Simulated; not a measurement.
## Single-point calculation of C$_{4}$H$_{11}$NSi

C$_{4}$H$_{11}$NSi, computed with RKS PBE-D4/def2-TZVPP.

The geometry comes from this level: PBE0-D4/def2-TZVP. Figures and captions count atoms from 1; the log counts them from 0 in places.

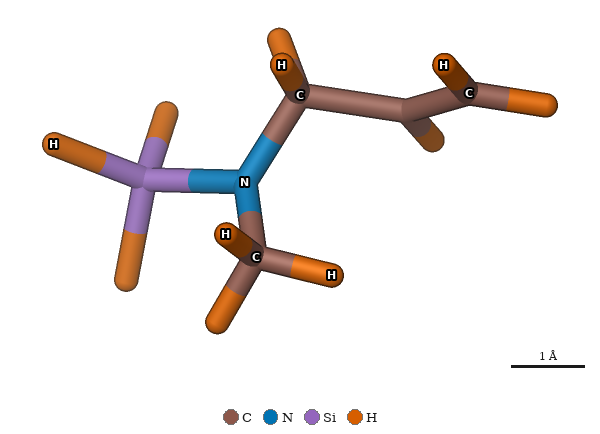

Fig. 1: The input geometry (stick view, seen at a tilt). Bond lengths as drawn: C–C 1.32 to 1.50 Å, C–H 1.08 to 1.10 Å, C–N 1.45 Å, H–Si 1.49 to 1.50 Å and N–Si 1.72 Å.

Input file
```yaml
crystal:
  periodic: [false, false, false]
  atoms:
    - {symbol: C, position_ang: [-0.635660, -0.716522, -2.609939]}
    - {symbol: C, position_ang: [-0.447102, 0.204219, -1.676612]}
    - {symbol: C, position_ang: [0.620215, 0.144456, -0.628550]}
    - {symbol: N, position_ang: [0.076557, 0.211676, 0.713728]}
    - {symbol: C, position_ang: [-0.697797, -0.946030, 1.101246]}
    - {symbol: Si, position_ang: [0.798119, 1.212887, 1.909372]}
    - {symbol: H, position_ang: [-0.005362, -1.599335, -2.665501]}
    - {symbol: H, position_ang: [-1.416621, -0.621921, -3.355588]}
    - {symbol: H, position_ang: [-1.097731, 1.075257, -1.630259]}
    - {symbol: H, position_ang: [1.297802, 0.994931, -0.768646]}
    - {symbol: H, position_ang: [1.221547, -0.766930, -0.774378]}
    - {symbol: H, position_ang: [-0.090218, -1.862542, 1.145925]}
    - {symbol: H, position_ang: [-1.142279, -0.788717, 2.086386]}
    - {symbol: H, position_ang: [-1.512443, -1.123770, 0.392165]}
    - {symbol: H, position_ang: [2.014365, 0.640608, 2.568204]}
    - {symbol: H, position_ang: [1.203574, 2.484088, 1.253971]}
    - {symbol: H, position_ang: [-0.205962, 1.457346, 2.978378]}
basis:
  gaussian: {orbitals: def2-TZVPP}
hamiltonian: {xc: pbe, dispersion: d4}
output: {forces: true, orbitals: {seedname: orbitals}}
```

Launched with:
```bash
dft run in.yaml --threads 4 --pin off --events-out ev --progress --plain --max-ram 11315MiB
```

What the program printed
```
Functional definition: PBE
  name "PBE"
  cite "Perdew, Burke & Ernzerhof, Phys. Rev. Lett. 77, 3865 (1996) doi:10.1103/PhysRevLett.77.3865"
  parent pbe
  parameter kappa = 0.804
  parameter beta = 0.06672455060314922
  exchange = pbe_x(kappa = kappa, mu = beta*pi^2/3)
  correlation = pbe_c(beta = beta)
1812 factors; their error is unknown
mean field evaluation 1: about -13666.8429 eV, gradient 8.7e1 eV
mean field evaluation 2: about -13606.4655 eV, gradient 1.7e2 eV
mean field evaluation 4: about -13683.9498 eV, gradient 2.0e1 eV
mean field evaluation 8: about -13684.8322 eV, gradient 1.4e-1 eV
mean field evaluation 16: about -13684.7784 eV, gradient 5.9e-4 eV
mean field -13684.77836901 eV, -502.9063291853 hartree, gradient 3.4e-5 eV, S^2 0.000000; 0 other end points of the search recorded, 0 dependent functions left out
the calculation of the forces begins
reference -13684.77842317 eV, -502.9063311756 hartree; 28, 28 occupied and 323, 323 virtual orbitals, 1812 factors
Total energy: -13685.16875609 eV, -502.9206756459 hartree
Atom 0 at    -0.635660    -0.716522    -2.609939 Å, force    -0.076943    -0.251870    -0.273760 eV/Å
Atom 1 at    -0.447102     0.204219    -1.676612 Å, force     0.067390     0.236372     0.222938 eV/Å
Atom 2 at     0.620215     0.144456    -0.628550 Å, force     0.020120     0.029002    -0.115908 eV/Å
Atom 3 at     0.076557     0.211676     0.713728 Å, force    -0.105748     0.092939     0.003002 eV/Å
Atom 4 at    -0.697797    -0.946030     1.101246 Å, force    -0.063968    -0.068564     0.047250 eV/Å
Atom 5 at     0.798119     1.212887     1.909372 Å, force     0.090800     0.118873     0.142440 eV/Å
Atom 6 at    -0.005362    -1.599335    -2.665501 Å, force     0.128925    -0.191039    -0.016422 eV/Å
Atom 7 at    -1.416621    -0.621921    -3.355588 Å, force    -0.160259     0.004370    -0.164274 eV/Å
Atom 8 at    -1.097731     1.075257    -1.630259 Å, force    -0.134198     0.193113     0.022352 eV/Å
Atom 9 at     1.297802     0.994931    -0.768646 Å, force     0.153234     0.176789    -0.020561 eV/Å
Atom 10 at     1.221547    -0.766930    -0.774378 Å, force     0.147642    -0.203649    -0.042416 eV/Å
Atom 11 at    -0.090218    -1.862542     1.145925 Å, force     0.120691    -0.211356     0.010232 eV/Å
Atom 12 at    -1.142279    -0.788717     2.086386 Å, force    -0.091406     0.024890     0.200367 eV/Å
Atom 13 at    -1.512443    -1.123770     0.392165 Å, force    -0.177154    -0.051976    -0.144770 eV/Å
Atom 14 at     2.014365     0.640608     2.568204 Å, force     0.141065    -0.053217     0.086870 eV/Å
Atom 15 at     1.203574     2.484088     1.253971 Å, force     0.043143     0.131939    -0.069793 eV/Å
Atom 16 at    -0.205962     1.457346     2.978378 Å, force    -0.103334     0.023382     0.112452 eV/Å
Dipole moment:    -0.051316    -0.129249    -0.108006 e Å
```

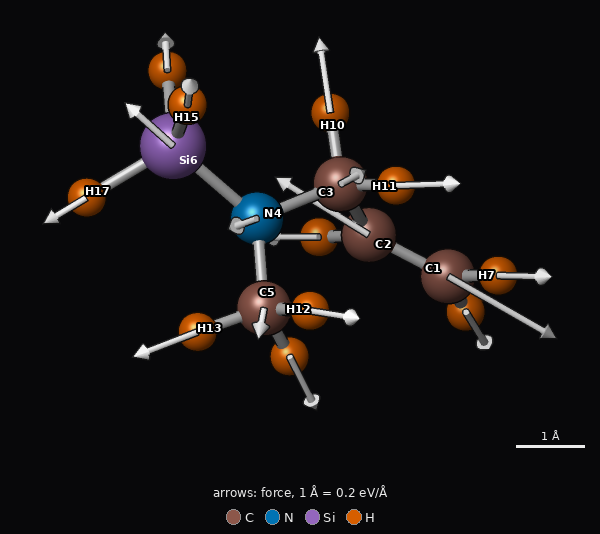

Fig. 2: Forces on the atoms as white arrows (ball-and-stick view, seen at a tilt; atoms are numbered from 1 in the order of the input). The largest act on C1 (0.38 eV/Å); C2 (0.33 eV/Å); H11 (0.26 eV/Å); H12 (0.24 eV/Å), among others. The geometry is not a stationary point of this energy.

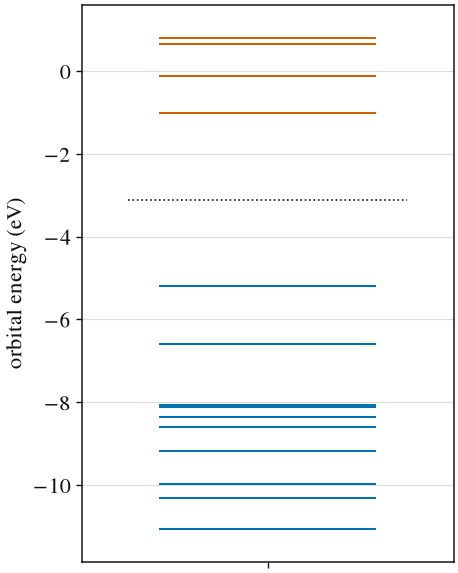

Fig. 3: Orbital energies near the frontier; the dotted line parts filled from empty levels, and levels within 0.02 eV of each other stand side by side. Highest filled −5.20 eV, lowest empty −1.02 eV, 4.18 eV apart.

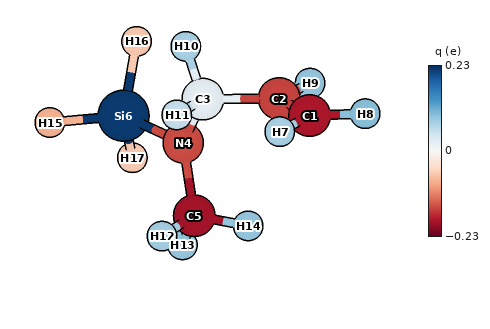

Fig. 4: Mulliken charges, as the colour of each atom (ball-and-stick view, seen at a tilt; atoms are numbered from 1 in the order of the input; Mulliken charges depend strongly on the basis). By element: C −0.19 to +0.02, N −0.15, Si +0.22 and H −0.08 to +0.10 e.

Key numbers

```json
{"quantity": "outcome", "value": "converged"}
{"quantity": "total energy", "value": "−13685.1688 eV"}
{"quantity": "mean-field energy", "value": "−13684.7784 eV"}
{"quantity": "dispersion energy", "value": "−0.3903 eV"}
{"quantity": "SCF solution under orbital rotations", "value": "stable"}
{"quantity": "HOMO", "value": "−5.20 eV"}
{"quantity": "LUMO", "value": "−1.02 eV"}
{"quantity": "largest force (length of the vector)", "value": "0.380 eV/Å"}
{"quantity": "dipole moment", "value": "0.85 D"}
{"quantity": "hardware", "value": "4 threads of Arm Neoverse V1, 23 GiB of memory available, shared host"}
{"quantity": "wall time", "value": "6 s (CPU time 21 s)"}
{"quantity": "peak memory", "value": "0.58 GiB"}
```
